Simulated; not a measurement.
# K2MoO4 (C2/m): H_i (bond centre, by O), q = −1

How does the lattice of K2MoO4 (C2/m) respond to H_i (bond centre, by O) at charge −1, and which states lie at the filling edge? The model is a cell of 56 host atoms with 1 H put in.

Calculated with an electronic-structure code; plane-wave PAW DFT, PBEsol; relaxation and single points of a defect supercell at fixed charge in a uniform background.

## Step 1: Set-up

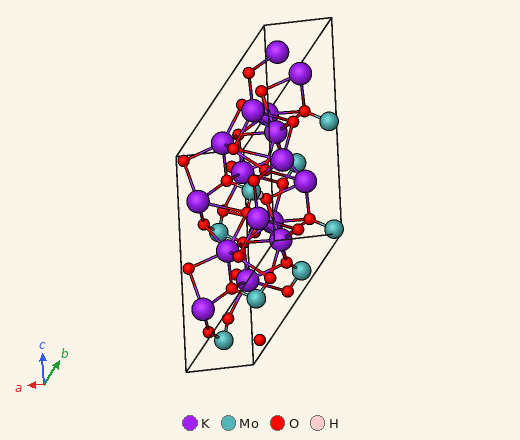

The cell as given, slightly off an axis (potassium purple, molybdenum teal, oxygen red, hydrogen pink). Bonds to atoms that aren't drawn are left out.

The cell holds 57 atoms: 16 K, 8 Mo, 32 O and 1 H. Cell: a = 9.638 Å, b = 11.282 Å, c = 13.703 Å, α = 44.1°, β = 91.4°, γ = 81.4°. It derives from K2MoO4 (space group C2/m). Nearest the centre at fractional (0.436, 0.715, 0.445): H57 at 0.00 Å, Mo23 at 0.88 Å, O29 at 0.89 Å, O55 at 2.21 Å, O36 at 2.23 Å, O43 at 2.23 Å, K14 at 3.08 Å, K9 at 3.09 Å. The cell carries charge −1.

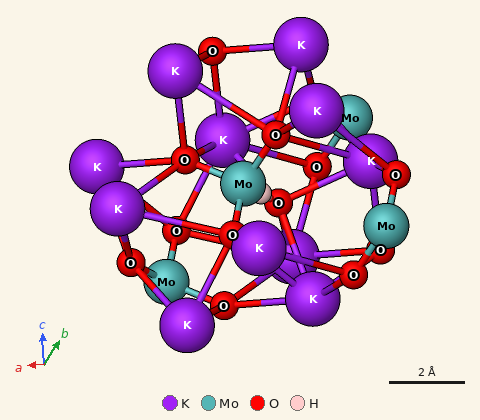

The atoms within 5 Å of the centre.

Screening for the image-charge correction: ε∞ = (2.71, 2.75, 2.72), ε0 = principal values (5.40, 6.49, 13.84), from a response run on this crystal (DFPT, PBEsol) at that run's own cell.

The cell's shortest repeat is 9.6 Å.

The total moment is held at 2 μB.

## Step 2: Relaxation, PBEsol

Each atom starts 0.05 Å or so off its site in a random direction. Forces are taken at one point at (¼, ¼, ¼). The cell holds 1 electron more than the neutral one, with a uniform background that keeps it neutral on the whole. The moment is locked at 2 μB to get this spin state; other moments, where tried, are runs of their own.

The input, qm1_M2.relax/input.yaml:

```yaml
crystal:
  lattice:
    - [-3.24276049, 6.0559037, 6.76040207]
    - [9.04886798, 0.0, 6.73828767]
    - [12.29162847, 6.0559037, -0.0221144]
  atoms:
    - { symbol: K, position: [0.13761593, 0.62723073, 0.36238407] }
    - { symbol: K, position: [0.13761593, 0.62723073, 0.86238407] }
    - { symbol: K, position: [0.63761593, 0.12723073, 0.36238407] }
    - { symbol: K, position: [0.63761593, 0.12723073, 0.86238407] }
    - { symbol: K, position: [0.36238407, 0.87276927, 0.13761593] }
    - { symbol: K, position: [0.36238407, 0.87276927, 0.63761593] }
    - { symbol: K, position: [0.86238407, 0.37276927, 0.13761593] }
    - { symbol: K, position: [0.86238407, 0.37276927, 0.63761593] }
    - { symbol: K, position: [0.20372179, 0.04731594, 0.29627821] }
    - { symbol: K, position: [0.20372179, 0.04731594, 0.79627821] }
    - { symbol: K, position: [0.70372179, 0.54731594, 0.29627821] }
    - { symbol: K, position: [0.70372179, 0.54731594, 0.79627821] }
    - { symbol: K, position: [0.29627821, 0.45268406, 0.20372179] }
    - { symbol: K, position: [0.29627821, 0.45268406, 0.70372179] }
    - { symbol: K, position: [0.79627821, 0.95268406, 0.20372179] }
    - { symbol: K, position: [0.79627821, 0.95268406, 0.70372179] }
    - { symbol: Mo, position: [0.47504714, 0.29941831, 0.02495286] }
    - { symbol: Mo, position: [0.47504714, 0.29941831, 0.52495286] }
    - { symbol: Mo, position: [0.97504714, 0.79941831, 0.02495286] }
    - { symbol: Mo, position: [0.97504714, 0.79941831, 0.52495286] }
    - { symbol: Mo, position: [0.02495286, 0.20058169, 0.47504714] }
    - { symbol: Mo, position: [0.02495286, 0.20058169, 0.97504714] }
    - { symbol: Mo, position: [0.52495286, 0.70058169, 0.47504714] }
    - { symbol: Mo, position: [0.52495286, 0.70058169, 0.97504714] }
    - { symbol: O, position: [0.41436176, 0.51096924, 0.34694589] }
    - { symbol: O, position: [0.41436176, 0.51096924, 0.84694589] }
    - { symbol: O, position: [0.91436176, 0.01096924, 0.34694589] }
    - { symbol: O, position: [0.91436176, 0.01096924, 0.84694589] }
    - { symbol: O, position: [0.34694589, 0.72772311, 0.41436176] }
    - { symbol: O, position: [0.34694589, 0.72772311, 0.91436176] }
    - { symbol: O, position: [0.84694589, 0.22772311, 0.41436176] }
    - { symbol: O, position: [0.84694589, 0.22772311, 0.91436176] }
    - { symbol: O, position: [0.08563824, 0.98903076, 0.15305411] }
    - { symbol: O, position: [0.08563824, 0.98903076, 0.65305411] }
    - { symbol: O, position: [0.58563824, 0.48903076, 0.15305411] }
    - { symbol: O, position: [0.58563824, 0.48903076, 0.65305411] }
    - { symbol: O, position: [0.15305411, 0.77227689, 0.08563824] }
    - { symbol: O, position: [0.15305411, 0.77227689, 0.58563824] }
    - { symbol: O, position: [0.65305411, 0.27227689, 0.08563824] }
    - { symbol: O, position: [0.65305411, 0.27227689, 0.58563824] }
    - { symbol: O, position: [0.13656592, 0.22467252, 0.36343408] }
    - { symbol: O, position: [0.13656592, 0.22467252, 0.86343408] }
    - { symbol: O, position: [0.63656592, 0.72467252, 0.36343408] }
    - { symbol: O, position: [0.63656592, 0.72467252, 0.86343408] }
    - { symbol: O, position: [0.36343408, 0.27532748, 0.13656592] }
    - { symbol: O, position: [0.36343408, 0.27532748, 0.63656592] }
    - { symbol: O, position: [0.86343408, 0.77532748, 0.13656592] }
    - { symbol: O, position: [0.86343408, 0.77532748, 0.63656592] }
    - { symbol: O, position: [0.47534799, 0.14239928, 0.02465201] }
    - { symbol: O, position: [0.47534799, 0.14239928, 0.52465201] }
    - { symbol: O, position: [0.97534799, 0.64239928, 0.02465201] }
    - { symbol: O, position: [0.97534799, 0.64239928, 0.52465201] }
    - { symbol: O, position: [0.02465201, 0.35760072, 0.47534799] }
    - { symbol: O, position: [0.02465201, 0.35760072, 0.97534799] }
    - { symbol: O, position: [0.52465201, 0.85760072, 0.47534799] }
    - { symbol: O, position: [0.52465201, 0.85760072, 0.97534799] }
    - { symbol: H, position: [0.436133, 0.714567, 0.4445] }
  host:
    repeats: [1, 1, 1]
    atoms:
      - { symbol: K, position: [0.13761593, 0.62723073, 0.36238407] }
      - { symbol: K, position: [0.13761593, 0.62723073, 0.86238407] }
      # ... 54 more atoms of the perfect host
total_charge: -1
basis:
  ecutwfc: 420
  xc_grid: 2
hamiltonian:
  xc: pbesol
kpoints:
  mp_grid: { grid: [1, 1, 1], shift: [0.25, 0.25, 0.25] }
magnetization:
  spin_polarized: true
  initial_magnetization: 2
  spin_locking: { lock_magnetization: hard }
scf:
  occupations: { method: fixed }
  max_iter: 60
output:
  forces: true
  charged_corrections:
    epsilon: [2.71, 2.75, 2.72]
    static_epsilon: [[6.43, 0.0, -0.24], [0.0, 13.84, 0.0], [-0.24, 0.0, 5.46]]
    defect_position: [0.436133, 0.714567, 0.4445]
relax:
  f_tol: 0.02
  max_steps: 80
  random_displacement: { amplitude: 0.05, seed: 5693 }
checkpoint:
  write: "../qm1_M2.relax.run"
  compress: false
  write_wavefunctions: true
  write_every: 100000
```

Started as:

```console
dft run input.yaml --threads 4 --pin off --max-ram 7536MiB --backend cpu --events-out ev --progress --plain --runs-dir out
```

Numbers of over 12 decimals in the logs are rounded to 6 here.

Output:

```text
[... repeated set-up lines and file paths are left out, and long positions are rounded to six places ...]
Engine: dft, aarch64-unknown-linux-gnu
Pseudopotentials: kind: paw
Pseudopotential: K, paw, valence charge 9, recommended cutoff 420 eV (normal), K.paw
Pseudopotential: Mo, paw, valence charge 14, recommended cutoff 420 eV (normal), Mo.paw
Pseudopotential: O, paw, valence charge 6, recommended cutoff 420 eV (normal), O.paw
Pseudopotential: H, paw, valence charge 1, recommended cutoff 420 eV (normal), H.paw
Functional definition: PBEsol
  exchange = pbesol_x
  correlation = pbesol_c
Crystal: 57 atoms, lattice volume = 1005.578 Å³
Basis set: ecut = 420 eV, 19613 PW (Γ), exchange–correlation on 144×160×192 points (8 copies of the dense FFT grid, shifted against one another)
Bands: 283, of which v1, the nominal top of the filled ones, is band 225 counted from 1 (224 counted from 0)
Symmetry: 1 space group operations
k-points: 1
Non-local potential: K, projectors of the file, l = 0: 3, l = 1: 2, l = 2: 2
Non-local potential: Mo, projectors of the file, l = 0: 3, l = 1: 2, l = 2: 2, l = 3: 1
Non-local potential: O, projectors of the file, l = 0: 2, l = 1: 2, l = 2: 1
Non-local potential: H, projectors of the file, l = 0: 2, l = 1: 1
PAW form: soft (Blöchl's): semilocal exchange-correlation on the pseudo side does not see the compensation charge
PAW frozen core: K, regenerated for the run's functional, and the local potential with it (the file was generated under x = pbe(κ = 0.804, μ = 0.219515), c = pbe(β = 0.066725))
PAW frozen core: Mo, regenerated for the run's functional, and the local potential with it (the file was generated under x = pbe(κ = 0.804, μ = 0.219515), c = pbe(β = 0.066725))
PAW frozen core: O, regenerated for the run's functional, and the local potential with it (the file was generated under x = pbe(κ = 0.804, μ = 0.219515), c = pbe(β = 0.066725))
PAW one-centre angular grid: K, 110 points (default); XC on 64 Gauss nodes
PAW one-centre angular grid: Mo, 590 points (default); XC on 64 Gauss nodes
PAW one-centre angular grid: O, 110 points (default); XC on 64 Gauss nodes
PAW one-centre angular grid: H, 110 points (default); XC on 64 Gauss nodes
Initial density: superposition of atomic densities (chi_scale 0.1, normalization cell, long waves kept (reshape's long-wave potential 0.08 eV rms))
Starting moments: Σ|m| = 2 μB on 57 of 57 sites
Initial wavefunctions: pseudopotential atomic-orbital guess
Functional: x = pbesol(κ = 0.804, μ = 0.123457), c = pbesol(β = 0.046)
SCF iter   1: F=—  HF=-81467.437858 eV  |F-HF|=—  |Δ(HF+E_count)|=         —  Δρ=5.01e-2 (↑4.96e-2 ↓5.01e-2)  dr2=2.29e2  dr2_m=3.11e-2  M=2.000 μB ∫|m|=2.004 μB  β_m=0.30  ethr=3.10e-3  ⟨swp⟩=6.0  Hψ=1934  notcnv=0  defer=108
preconditioner: auto → Resta (q_TF=auto, 2.386 Å⁻¹)  ε∞=3.4  [insulator: Δε(μ)=0.250 eV  Ē_g=14.260 eV  n_scr=232 (ndim 8)  ℏωp=22.0 eV  f_vac=0.002  ε∞_Penn≈3.4]
spin=Collinear: Resta preconditioning applied to the charge; magnetization (m = ρ↑ − ρ↓) channel mixes plain (no charge-response kernel on spin).
SCF iter   2: F=—  HF=-81421.860033 eV  |F-HF|=—  |Δ(HF+E_count)|=    4.56e1  Δρ=2.92e-2 (↑2.92e-2 ↓2.57e-2)  dr2=5.12e1  dr2_m=7.81e-1  M=2.000 μB ∫|m|=2.092 μB  β_m=0.38  ethr=3.10e-3  ⟨swp⟩=4.0  Hψ=1077  notcnv=0  defer=111
SCF iter   3: F=—  HF=-81411.812350 eV  |F-HF|=—  |Δ(HF+E_count)|=    1.00e1  Δρ=2.21e-2 (↑2.21e-2 ↓1.28e-2)  dr2=2.38e1  dr2_m=5.92e-1  M=2.000 μB ∫|m|=2.107 μB  β_m=0.37  ethr=3.10e-3  ⟨swp⟩=4.0  Hψ=1080  notcnv=0  defer=108
SCF iter   4: F=—  HF=-81408.717402 eV  |F-HF|=—  |Δ(HF+E_count)|=    3.09e0  Δρ=1.41e-2 (↑1.41e-2 ↓7.98e-3)  dr2=6.46e0  dr2_m=3.14e-1  M=2.000 μB ∫|m|=2.080 μB  β_m=0.43  ethr=3.10e-3  ⟨swp⟩=3.0  Hψ=1116  notcnv=0  defer=111
SCF iter   5: F=—  HF=-81408.257527 eV  |F-HF|=—  |Δ(HF+E_count)|=   4.60e-1  Δρ=1.20e-2 (↑1.20e-2 ↓5.22e-3)  dr2=5.14e0  dr2_m=2.70e-1  M=2.000 μB ∫|m|=2.103 μB  β_m=0.41  ethr=1.44e-3  ⟨swp⟩=3.0  Hψ=1326  notcnv=0  defer=109
SCF iter   6: F=—  HF=-81407.805230 eV  |F-HF|=—  |Δ(HF+E_count)|=   4.52e-1  Δρ=1.29e-2 (↑1.29e-2 ↓2.97e-3)  dr2=5.72e0  dr2_m=3.43e-1  M=2.000 μB ∫|m|=2.136 μB  β_m=0.52  ethr=1.14e-3  ⟨swp⟩=3.0  Hψ=1263  notcnv=0  defer=110
SCF iter   7: F=—  HF=-81407.985712 eV  |F-HF|=—  |Δ(HF+E_count)|=   1.80e-1  Δρ=1.28e-2 (↑1.28e-2 ↓3.06e-3)  dr2=4.58e0  dr2_m=3.23e-1  M=2.000 μB ∫|m|=2.170 μB  β_m=0.40  ethr=1.14e-3  ⟨swp⟩=4.5  Hψ=984  notcnv=0  defer=110
SCF iter   8: F=—  HF=-81408.111604 eV  |F-HF|=—  |Δ(HF+E_count)|=   1.26e-1  Δρ=1.23e-2 (↑1.23e-2 ↓1.80e-3)  dr2=4.40e0  dr2_m=3.26e-1  M=2.000 μB ∫|m|=2.208 μB  β_m=0.36  ethr=1.02e-3  ⟨swp⟩=3.0  Hψ=694  notcnv=0  defer=115
SCF iter   9: F=—  HF=-81407.946568 eV  |F-HF|=—  |Δ(HF+E_count)|=   1.65e-1  Δρ=1.08e-2 (↑1.08e-2 ↓1.04e-3)  dr2=3.71e0  dr2_m=2.60e-1  M=2.000 μB ∫|m|=2.194 μB  β_m=0.68  ethr=9.78e-4  ⟨swp⟩=2.5  Hψ=632  notcnv=0  defer=110
SCF iter  10: F=—  HF=-81407.835307 eV  |F-HF|=—  |Δ(HF+E_count)|=   1.11e-1  Δρ=1.15e-2 (↑1.15e-2 ↓1.26e-3)  dr2=3.28e0  dr2_m=3.01e-1  M=2.000 μB ∫|m|=2.163 μB  β_m=0.56  ethr=8.24e-4  ⟨swp⟩=4.0  Hψ=872  notcnv=0  defer=107
SCF iter  11: F=—  HF=-81407.759195 eV  |F-HF|=—  |Δ(HF+E_count)|=   7.61e-2  Δρ=7.50e-3 (↑7.50e-3 ↓7.95e-4)  dr2=1.08e0  dr2_m=1.25e-1  M=2.000 μB ∫|m|=2.127 μB  β_m=0.45  ethr=7.28e-4  ⟨swp⟩=1.5  Hψ=543  notcnv=0  defer=108
SCF iter  12: F=—  HF=-81407.704442 eV  |F-HF|=—  |Δ(HF+E_count)|=   5.48e-2  Δρ=6.03e-3 (↑6.03e-3 ↓5.24e-4)  dr2=6.01e-1  dr2_m=8.33e-2  M=2.000 μB ∫|m|=2.112 μB  β_m=0.70  ethr=2.41e-4  ⟨swp⟩=5.5  Hψ=494  notcnv=0  defer=112
SCF iter  13: F=—  HF=-81407.714704 eV  |F-HF|=—  |Δ(HF+E_count)|=   1.03e-2  Δρ=6.71e-3 (↑6.71e-3 ↓9.37e-4)  dr2=1.13e0  dr2_m=9.93e-2  M=2.000 μB ∫|m|=2.125 μB  β_m=0.40  ethr=1.34e-4  ⟨swp⟩=3.5  Hψ=655  notcnv=0  defer=114
SCF iter  14: F=—  HF=-81407.741725 eV  |F-HF|=—  |Δ(HF+E_count)|=   2.70e-2  Δρ=7.79e-3 (↑7.79e-3 ↓6.39e-4)  dr2=1.70e0  dr2_m=1.36e-1  M=2.000 μB ∫|m|=2.136 μB  β_m=0.40  ethr=1.34e-4  ⟨swp⟩=6.5  Hψ=1133  notcnv=0  defer=111
SCF iter  15: F=—  HF=-81407.722561 eV  |F-HF|=—  |Δ(HF+E_count)|=   1.92e-2  Δρ=6.69e-3 (↑6.69e-3 ↓2.88e-4)  dr2=1.05e0  dr2_m=1.02e-1  M=2.000 μB ∫|m|=2.118 μB  β_m=0.70  ethr=1.34e-4  ⟨swp⟩=4.5  Hψ=485  notcnv=0  defer=112
SCF iter  16: F=—  HF=-81407.695802 eV  |F-HF|=—  |Δ(HF+E_count)|=   2.68e-2  Δρ=2.82e-3 (↑2.82e-3 ↓3.79e-4)  dr2=1.54e-1  dr2_m=1.90e-2  M=2.000 μB ∫|m|=2.094 μB  β_m=0.85  ethr=1.34e-4  ⟨swp⟩=4.0  Hψ=555  notcnv=0  defer=112
[...]
relax step  22: F+E_penalty+E_count = -81427.48046349 eV  Δ(F+E_penalty+E_count) = -6.168e-2 eV  max|allowed force component| = 4.016e-1 eV/Å  Δτ_max = 0.0731 Å  (12 SCF iters, dr2 threshold 1.00e-4 eV, accepted)
relax step  23: F+E_penalty+E_count = -81427.52116648 eV  Δ(F+E_penalty+E_count) = -4.070e-2 eV  max|allowed force component| = 6.260e-1 eV/Å  Δτ_max = 0.1094 Å  (12 SCF iters, dr2 threshold 7.86e-5 eV, accepted)
relax step  24: F+E_penalty+E_count = -81427.55234989 eV  Δ(F+E_penalty+E_count) = -3.118e-2 eV  max|allowed force component| = 3.894e-1 eV/Å  Δτ_max = 0.0507 Å  (11 SCF iters, dr2 threshold 1.00e-4 eV, accepted)
relax step  25: F+E_penalty+E_count = -81427.56566916 eV  Δ(F+E_penalty+E_count) = -1.332e-2 eV  max|allowed force component| = 1.239e-1 eV/Å  Δτ_max = 0.0480 Å  (10 SCF iters, dr2 threshold 5.87e-5 eV, accepted)
relax step  26: F+E_penalty+E_count = -81427.56971989 eV  Δ(F+E_penalty+E_count) = -4.051e-3 eV  max|allowed force component| = 5.369e-2 eV/Å  Δτ_max = 0.0223 Å  (12 SCF iters, dr2 threshold 1.55e-6 eV, accepted)
relax step  27: F+E_penalty+E_count = -81427.57169726 eV  Δ(F+E_penalty+E_count) = -1.977e-3 eV  max|allowed force component| = 5.400e-2 eV/Å  Δτ_max = 0.0305 Å  (14 SCF iters, accepted)
relax step  28: F+E_penalty+E_count = -81427.57290190 eV  Δ(F+E_penalty+E_count) = -1.205e-3 eV  max|allowed force component| = 4.434e-2 eV/Å  Δτ_max = 0.0333 Å  (11 SCF iters, dr2 threshold 5.48e-7 eV, accepted)
relax step  29: F+E_penalty+E_count = -81427.57380715 eV  Δ(F+E_penalty+E_count) = -9.053e-4 eV  max|allowed force component| = 3.331e-2 eV/Å  Δτ_max = 0.0365 Å  (11 SCF iters, dr2 threshold 1.33e-6 eV, accepted)
relax step  30: F+E_penalty+E_count = -81427.57437723 eV  Δ(F+E_penalty+E_count) = -5.701e-4 eV  max|allowed force component| = 2.926e-2 eV/Å  Δτ_max = 0.0249 Å  (11 SCF iters, dr2 threshold 6.26e-7 eV, accepted)
relax step  31: F+E_penalty+E_count = -81427.57478768 eV  Δ(F+E_penalty+E_count) = -4.104e-4 eV  max|allowed force component| = 1.963e-2 eV/Å  Δτ_max = 0.0091 Å  (11 SCF iters, dr2 threshold 4.83e-7 eV, accepted)
iter 1 solved again at ethr=5.13e-12 eV; its pass at ethr=3.10e-3 eV (dr2=2.31e-8 eV) is discarded
SCF iter   1: F=—  HF=-81427.574788 eV  |F-HF|=—  |Δ(HF+E_count)|=         —  Δρ=7.47e-7 (↑7.47e-7 ↓6.19e-7)  dr2=2.30e-8  dr2_m=5.20e-10  M=2.000 μB ∫|m|=2.090 μB  β_m=0.30  ethr=5.13e-12  ⟨swp⟩=1.0  Hψ=1376  notcnv=0  defer=85
SCF iter   2: F=-81427.574788 eV  HF=-81427.574788 eV  |F-HF|=7.57e-9  |Δ(HF+E_count)|=   5.40e-9  Δρ=5.73e-7 (↑5.73e-7 ↓3.91e-7)  dr2=1.30e-8  dr2_m=4.24e-10  M=2.000 μB ∫|m|=2.090 μB  ethr=5.10e-12  ⟨swp⟩=2.0  Hψ=1012  notcnv=0
SCF 32 converged in 2 iterations: F = -81427.574788 eV  dr2 = 1.30e-8
relax step  32: F+E_penalty+E_count = -81427.57478769 eV  Δ(F+E_penalty+E_count) = -5.661e-9 eV  max|allowed force component| = 1.962e-2 eV/Å  Δτ_max = 0.0000 Å  (2 SCF iters, accepted)
NSCF: frozen V_eff on 1 k-points
the band table was solved once a step of the walk had ended and its energy, with any forces and stress, was formed, with the checks that follow a solve (2331 applications of the Hamiltonian). They found nothing against the state; [...]
SCF converged after 2 iterations
Magnetization: 2.0000 μB (226.0000 up, 224.0000 down)
Absolute magnetization: 2.1000 μB (∫|ρ↑−ρ↓|, with the PAW one-centre terms)
Spin contamination: 0.0036 ħ² per cell (⟨S²⟩ above its minimum at these occupations)
Per-site moments (μB) at R_I (Å): [(0.000996341, 1.059035), (0.0008353, 1.102434), (0.00129178, 1.071021), [... 54 left out ...]
Free energy (F): -81427.574788 eV
Harris-Foulkes:  -81427.574788 eV  (|F-HF|=7.57e-9)
Internal energy: -81427.574788 eV  (E = F + TS)
E sigma→0 (E₀):  -81427.574788 eV
Fermi energy:    7.874267 (↑ 7.874267, ↓ 3.707211) eV
--- Per-component energies (eV) ---
  E_band       = -4202.326458
  E_kinetic    = 13173.486360
  E_local      = -36163.138892  (includes V_loc(G=0)·N_el)
  E_nonlocal   = 2911.453057
  E_hartree    = 13037.646281
  E_xc         = -5929.150383
  E_vxc        = -7439.437281  (∫ρ·V_xc dr)
  E_paw        = -42202.765674  (= ΣΔE_a)
  E_vpaw       = -2760.060174  (= ΣTr[D̂ρ^β])
  E_aug_tail   = 0.077420  (compensation charges beyond the density's cutoff)
  E_ewald      = -26259.712726
  E_core_change = 4.529770  (= ΣΔE_core)
  E_smearing   = -0.000000  (= −TS)
  E_closure    = 0.000000  (closes the sum)
  E_deformation_potential = -13.101822  (in the stress; not in F)
  Σ components = -81427.574788   (vs F -81427.574788, Δ=0.00e0)
--- Forces (eV/Å), atoms counted from 1 ---
  atom   1  K      0.00202172     0.00196575     0.00021525
  atom   2  K     -0.00015052    -0.00084055    -0.00065816
  [... 2 atoms left out ...]
  atom   5  K     -0.00397362    -0.00349123    -0.00078448
  [... 3 atoms left out ...]
  atom   9  K      0.00144854     0.00146774    -0.00079315
  [... 4 atoms left out ...]
  atom  14  K     -0.00144896    -0.00406391     0.00331065
  [... 8 atoms left out ...]
  atom  23  Mo     0.01961908     0.00511985    -0.00744864
  [... 1 atom left out ...]
  atom  25  O     -0.00211143     0.00225031     0.00242705
  [... 3 atoms left out ...]
  atom  29  O     -0.01503216     0.01302884     0.00361808
  [... 6 atoms left out ...]
  atom  36  O      0.00449484    -0.01053873     0.00391196
  [... 6 atoms left out ...]
  atom  43  O     -0.00746264     0.00190548     0.00656391
  [... 11 atoms left out ...]
  atom  55  O     -0.01315470     0.00089927    -0.00231819
  [... 1 atom left out ...]
  atom  57  H      0.01378328    -0.00840968    -0.00140193
  max |Σ_I F_I| component: 1.23e-5 eV/Å
--- Charged-cell corrections in eV (Makov–Payne, q = -1.000 e, ε = [[6.430, 0.000, -0.240], [0.000, 13.840, 0.000], [-0.240, 0.000, 5.460]]) ---
  F (periodic)     = -81427.574788  (uncorrected; the corrections below are reported, never added to it)
  E_corr1          = +0.250368  (monopole, q²α_M/2ε̄L, of the cell on which ε is isotropic)
  F Makov-Payne    = -81427.324420  (F + E_corr1; no measured alignment; for a localised charge, not one spread in a band: unchecked)
  no potential alignment in this run, which stands beside a crystal: run the host's input off dft write-host-input, and read the two finished runs by dft place-levels (neither reads a slab, a wire or a sheet, whose cell leaves a vacuum)
--- Band table (eV) ---
  k-point 0 ↑: bands = ["-56.5547", "-56.5540", "-56.5469", "-56.5337", [... 275 left out ...] "12.0428", "12.0893", "12.1140", "12.1764"]
  k-point 0 ↓: bands = ["-56.5139", "-56.5108", "-56.4957", "-56.4892", [... 275 left out ...] "12.0719", "12.1094", "12.1326", "12.2104"]
--- Relaxed structure (32 steps of the walk, 30 accepted, 0 SCFs on fresh bases) ---
  F+E_penalty+E_count = -81427.57478769 eV   max|allowed force component| = 1.962e-2 eV/Å
  atoms:
    - { symbol: K, position: [0.112292, 0.639921, 0.351880] }
    - { symbol: K, position: [0.138415, 0.629847, 0.861642] }
    [... 2 atoms left out ...]
    - { symbol: K, position: [0.363975, 0.889913, 0.127434] }
    [... 3 atoms left out ...]
    - { symbol: K, position: [0.208502, 0.041183, 0.300283] }
    [... 4 atoms left out ...]
    - { symbol: K, position: [0.307463, 0.447970, 0.707917] }
    [... 8 atoms left out ...]
    - { symbol: Mo, position: [0.534795, 0.705708, 0.478178] }
    [... 1 atom left out ...]
    - { symbol: O, position: [0.400647, 0.512088, 0.362443] }
    [... 3 atoms left out ...]
    - { symbol: O, position: [0.352642, 0.689654, 0.422071] }
    [... 6 atoms left out ...]
    - { symbol: O, position: [0.587280, 0.487175, 0.657595] }
    [... 6 atoms left out ...]
    - { symbol: O, position: [0.613789, 0.757277, 0.336551] }
    [... 11 atoms left out ...]
    - { symbol: O, position: [0.545521, 0.854081, 0.488615] }
    [... 1 atom left out ...]
    - { symbol: H, position: [0.378170, 0.617690, 0.403462] }
```

Wall time 18 min (4 threads of Arm Neoverse V1, shared host); peak memory 3.3 GiB.

[end of part 1 of 2]

[Logs are printed without paths, hosts, clocks, repeated set-up lines and the standing remarks that a program may print on its own settings, such as how far it seeks lower states.]

[Hosts, paths, dates, database ids (printed as entryN), source tags and the programs' standing remarks are cut or masked in the printed files.]

[A defect's name tells the site on which it was built; relaxed atoms can leave that site.]

[For some hosts the program warned that the k-mesh of the response run may be too coarse for force constants and the static dielectric constant; such warnings are not shown here.]
